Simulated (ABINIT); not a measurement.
# BN (R3m): G0W0 in ABINIT against the k mesh, part 2 of 2

Aim: move the k mesh of a G0W0 run on BN (R3m) over a wide range.

ABINIT 10.8.3; LDA and many-body steps on it, plane waves. Known limits of the many-body steps: not at the basis limit.

So far. Step 4 (Empty states on the mesh, 8×8×8 mesh, 16 bands): On this mesh the gap is 4.138 eV. Step 5 (Screening, 4×4×4 mesh, 12 bands, screening to 106.1 eV): Local fields lower ε∞ by 7 %. On a Γ-centred mesh this coarse the value itself is usually too large, while a short band sum pulls it down.

## 8. 6×6×6

The self-energy is evaluated for the states that the input lists, and the levels follow from it, in one-shot runs by the linearised quasiparticle equation.

This step: G0W0 on LDA, plane waves, norm-conserving pseudopotentials.

Input file run.abi:

```
acell 3*1.0 Angstrom
rprim 
  1.251121783212 0.722335498301 3.372934403305
  -1.251121783212 0.722335498301 3.372934403305
  -0.000000000000 -1.444670996678 3.372934403289
ntypat 2
znucl 5 7
natom 2
typat 1 2
xred 
  0.999671200000 0.999671200000 0.999671200000
  0.332761800000 0.332761800000 0.332761800000
pp_dirpath "pseudos"
pseudos "B.upf, N.upf"
ecut 36
ngkpt 6 6 6
nshiftk 1
shiftk 0 0 0
kptopt 1
chksymbreak 0
istwfk *1
occopt 1
irdwfk 1
optdriver 4
nband 12
gwcalctyp 0
ecutsigx 36
symsigma 1
nkptgw 3
kptgw 
  -0.3333333333 0.3333333333 0.0000000000
  0.5000000000 0.5000000000 0.0000000000
  0.0000000000 0.0000000000 0.0000000000
bdgw 
  3 6
  3 6
  3 7
ecuteps 3.9
irdscr 1
ppmodel 1
indata_prefix "in"
outdata_prefix "out"
tmpdata_prefix "tmp"
```

On the command line:

```
OMP_NUM_THREADS=1 mpirun -n 4 abinit run.abi > log
```

Numbers of over 12 decimals in the logs are rounded to 6 here.

Output:

```text
.Version 10.8.3 of ABINIT. v10.8.2 released Aug 2026.

 Symmetries : space group R3 m (#160); Bravais hR (rhombohedral)
[... echo of the input left out ...]
== DATASET  1 ==================================================================
-   mpi_nproc: 4, omp_nthreads: 1 (-1 if OMP is not activated)

--- !DatasetInfo
iteration_state: {dtset: 1, }
dimensions: {natom: 2, nkpt: 32, mband: 12, nsppol: 1, nspinor: 1, nspden: 1, mpw: 1289, }
cutoff_energies: {ecut:  36.0, pawecutdg:  -1.0, }
electrons: {nelect:   8.00000000E+00, charge:   0.00000000E+00, occopt:   1.00000000E+00, tsmear:   1.00000000E-02, }

 SIGMA: Calculation of the GW corrections

 Based on a program developped by R.W. Godby, V. Olevano, G. Onida, and L. Reining.
 Incorporated in ABINIT by V. Olevano, G.-M. Rignanese, and M. Torrent.
.Using double precision arithmetic ; gwpc =  8

[... cell and pseudopotentials left out ...]
--------------------------------------------------------------------------------

 ==== K-mesh for the wavefunctions ====
 Number of points in the irreducible wedge :    32
[... list of points left out ...]
 Together with  6 symmetry operations and time-reversal symmetry
 yields   216 points in the full Brillouin Zone.

 ==== Q-mesh for screening function ====
 Number of points in the irreducible wedge :    32
[... list of points left out ...]
 Together with  6 symmetry operations and time-reversal symmetry
 yields   216 points in the full Brillouin Zone.

 vcoul_init : cutoff-mode = AUXILIARY_FUNCTION
 q-points for optical limit:   1
     1)      0.000010    0.000020    0.000030
 setmesh: FFT mesh size selected  =    40x   40x   40
          total number of points  =        64000

 Number of electrons calculated from density =    8.0000; Expected =    8.0000
[...]
number of plane-waves for wavefunctions          1259
 number of bands                                    12
 number of q-points in IBZ                          32
 number of frequencies                               2
 number of real frequencies                          1
 number of imag frequencies                          1

 matrix elements of self-energy operator (all in [eV])

 Perturbative Calculation

--- !SelfEnergy_ee
iteration_state: {dtset: 1, }
kpoint     : [  -0.333,    0.333,    0.000, ]
spin       : 1
KS_gap     :    4.588
QP_gap     :    6.433
Delta_QP_KS:    1.845
data: !SigmaeeData |
     Band     E0 <VxcDFT>   SigX SigC(E0)      Z dSigC/dE  Sig(E)    E-E0       E
        3  -4.648 -15.963 -22.788   5.268   0.775  -0.290 -17.170  -1.207  -5.855
        4   2.395 -16.410 -19.886   3.332   0.807  -0.239 -16.526  -0.116   2.279
        5   6.983 -11.164  -5.695  -3.391   0.832  -0.202  -9.435   1.729   8.712
[...]
--- !SelfEnergy_ee
iteration_state: {dtset: 1, }
kpoint     : [   0.500,    0.500,    0.000, ]
spin       : 1
KS_gap     :    5.326
QP_gap     :    7.290
Delta_QP_KS:    1.964
data: !SigmaeeData |
     Band     E0 <VxcDFT>   SigX SigC(E0)      Z dSigC/dE  Sig(E)    E-E0       E
[...]
--- !SelfEnergy_ee
iteration_state: {dtset: 1, }
kpoint     : [   0.000,    0.000,    0.000, ]
spin       : 1
KS_gap     :    6.183
QP_gap     :    7.683
Delta_QP_KS:    1.500
data: !SigmaeeData |
     Band     E0 <VxcDFT>   SigX SigC(E0)      Z dSigC/dE  Sig(E)    E-E0       E
[...]
6  14.067 -14.384  -7.395  -3.529   0.838  -0.193 -11.484   2.900  16.967
        7  14.067 -14.384  -7.395  -3.529   0.838  -0.193 -11.484   2.900  16.967

== END DATASET(S) ==============================================================
================================================================================

 -outvars: echo values of variables after computation  --------
           etotal      0.0000000000E+00
            nband          12
             nkpt          32
          spgroup         160
 [... the other variables as echoed above ...]

 Calculation completed.
```

The job ended after 3.2 s (4 MPI ranks of Arm Neoverse V2, shared host; peak memory 0.42 GiB; 13 s of CPU time).

Numbers from this step:

* G0W0 gap on the points computed: 5.865 eV
* starting gap on the mesh: 4.132 eV
* k of the valence top: -0.3333, 0.3333, 0
* k of the conduction bottom: 0.5, 0.5, 0
* Z at the valence top: 0.807
* Z at the conduction bottom: 0.839
* least direct G0W0 gap on the computed points: 6.433 eV

The gap on the mesh goes from 4.13 eV to 5.87 eV, a correction of +1.73 eV.

## 9. Screening, 8×8×8 mesh, 12 bands, screening to 106.1 eV

This step: RPA screening on LDA, plane waves, norm-conserving pseudopotentials.

Edit run.abi of step 8 so:

```diff
@@ -15,3 +15,3 @@
 ecut 36
-ngkpt 6 6 6
+ngkpt 8 8 8
 nshiftk 1
@@ -23,19 +23,8 @@
 irdwfk 1
-optdriver 4
+optdriver 3
 nband 12
-gwcalctyp 0
-ecutsigx 36
-symsigma 1
-nkptgw 3
-kptgw 
-  -0.3333333333 0.3333333333 0.0000000000
-  0.5000000000 0.5000000000 0.0000000000
-  0.0000000000 0.0000000000 0.0000000000
-bdgw 
-  3 6
-  3 6
-  3 7
 ecuteps 3.9
-irdscr 1
-ppmodel 1
+inclvkb 2
+awtr 1
+symchi 1
 indata_prefix "in"
```

Output:

```text
.Version 10.8.3 of ABINIT. v10.8.2 released Aug 2026.

 Symmetries : space group R3 m (#160); Bravais hR (rhombohedral)
[... echo of the input left out ...]
== DATASET  1 ==================================================================
-   mpi_nproc: 4, omp_nthreads: 1 (-1 if OMP is not activated)

--- !DatasetInfo
iteration_state: {dtset: 1, }
dimensions: {natom: 2, nkpt: 65, mband: 12, nsppol: 1, nspinor: 1, nspden: 1, mpw: 1288, }
cutoff_energies: {ecut:  36.0, pawecutdg:  -1.0, }
[...]
--------------------------------------------------------------------------------
[... chi0 elements left out ...]
 For q-point:  0.000010 0.000020 0.000030
  dielectric constant =   3.8845
  dielectric constant without local fields =   4.1749

  Average fulfillment of the sum rule on Im[epsilon] for q-point    1 :     23.49  [%]
[... wings left out ...]
  q-point number  2        q = ( 0.125000, 0.000000, 0.000000) [r.l.u.]
--------------------------------------------------------------------------------
[... chi0 elements left out ...]
  Average fulfillment of the sum rule on Im[epsilon] for q-point    2 :     70.88  [%]

 [... 63 further q-points ...]
```

Run time: 27 s. Hardware: 4 MPI ranks; peak memory 0.77 GiB; 1.8 min of CPU time.

Numbers from this step:

```yaml
eps_infinity_with_local_fields_on_this_mesh_along_the_program_s_q_direction: 3.885
the_same_without_local_fields: 4.175
plasma_frequency: 24.56 eV
plane_waves_in_the_screening_matrix: 41
```

## 10. 8×8×8

This step: G0W0 on LDA, plane waves, norm-conserving pseudopotentials.

Edit run.abi of step 9 so:

```diff
@@ -23,8 +23,21 @@
 irdwfk 1
-optdriver 3
+optdriver 4
 nband 12
+gwcalctyp 0
+ecutsigx 36
+symsigma 1
+nkptgw 4
+kptgw 
+  -0.1250000000 0.5000000000 0.1250000000
+  0.5000000000 0.5000000000 0.0000000000
+  -0.3750000000 0.3750000000 0.0000000000
+  0.0000000000 0.0000000000 0.0000000000
+bdgw 
+  3 6
+  3 6
+  3 6
+  3 7
 ecuteps 3.9
-inclvkb 2
-awtr 1
-symchi 1
+irdscr 1
+ppmodel 1
 indata_prefix "in"
```

Output:

```text
.Version 10.8.3 of ABINIT. v10.8.2 released Aug 2026.

 Symmetries : space group R3 m (#160); Bravais hR (rhombohedral)
[... echo of the input left out ...]
== DATASET  1 ==================================================================
-   mpi_nproc: 4, omp_nthreads: 1 (-1 if OMP is not activated)

--- !DatasetInfo
iteration_state: {dtset: 1, }
dimensions: {natom: 2, nkpt: 65, mband: 12, nsppol: 1, nspinor: 1, nspden: 1, mpw: 1288, }
cutoff_energies: {ecut:  36.0, pawecutdg:  -1.0, }
[...]
Band     E0 <VxcDFT>   SigX SigC(E0)      Z dSigC/dE  Sig(E)    E-E0       E
[...]
6  14.067 -14.384  -7.413  -3.540   0.838  -0.193 -11.509   2.875  16.941
        7  14.067 -14.384  -7.413  -3.540   0.838  -0.193 -11.509   2.875  16.941

== END DATASET(S) ==============================================================
================================================================================

 -outvars: echo values of variables after computation  --------
           etotal      0.0000000000E+00
            nband          12
             nkpt          65
          spgroup         160
 [... the other variables as echoed above ...]

 Calculation completed.
```

Wall time 6.5 s (4 MPI ranks); peak memory 1.1 GiB.

Numbers from this step:

- G0W0 gap on the mesh: 5.833 eV
- starting gap on the mesh: 4.138 eV
- k of the valence top: -0.125, 0.5, 0.125
- k of the conduction bottom: 0.5, 0.5, 0
- least direct G0W0 gap on the computed points: 6.691 eV

Against the run before, the gap moves by −0.032 eV.

## 11. Side by side

Times are wall times on 4 MPI ranks of Arm Neoverse V2, shared host, good to a factor of about two. A run's time includes the screening step that it read.

| run | mesh | bands | screening cutoff (eV) | DFT gap (eV) | gap on the mesh (eV) | direct (eV) | ε∞ used | time |
| --- | --- | --- | --- | --- | --- | --- | --- | --- |
| 4×4×4 | 4×4×4 | 12 | 106.1 | 4.679 | 6.519 | 7.345 | 3.86 | 4.2 s |
| 6×6×6 | 6×6×6 | 12 | 106.1 | 4.132 | 5.865 | 6.433 | 3.87 | 9.6 s |
| 8×8×8 | 8×8×8 | 12 | 106.1 | 4.138 | 5.833 | 6.691 | 3.88 | 33 s |

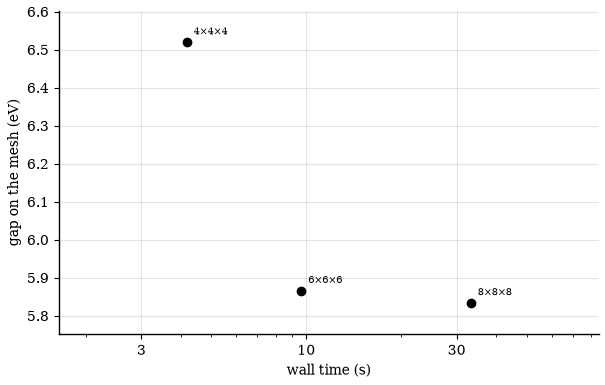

Result against wall time.

## 12. Results

```
4×4×4        : 6.519 eV
6×6×6        : 5.865 eV
8×8×8        : 5.833 eV
known limits : not at the basis limit; coarse k mesh
```

**Reading.** The setting moved: k mesh. From 4×4×4 to 8×8×8 the gap moves by −0.69 eV, for 8.0 times the time. The last step still moves it by −0.032 eV. Bands and screening cutoff are coupled, so a series along one setting does not show full convergence. Bands and cutoff are finite, so the gap is not at the basis limit. The miss can reach some tenths of an eV and take either sign; the mesh is an error of its own. The 4×4×4 mesh is coarse for this cell, which bears on the long-range parts of exchange and screening.

[Paths, hosts, dates, memory and timing lines, banners, echoed tables and standing remarks are left out of the program output.]

[Logs are printed without paths, hosts, clocks, repeated set-up lines and the standing remarks that a program may print on its own settings, such as how far it seeks lower states.]

[Runs of the session that timed out or met a known fault of the program may be left out.]

[Hosts, paths, dates, database ids (printed as entryN), source tags and the programs' standing remarks are cut or masked in the printed files.]

[G0W0 gaps are taken among the corrected bands and points alone; a level outside them can change the order at an edge.]

[Where the unnamed code stands beside ABINIT at settings called matched, ABINIT's density can come from a denser mesh and the files from another edition; pairs whose starting gaps differed by over 0.03 eV were left out, so agreement reads better than it is.]
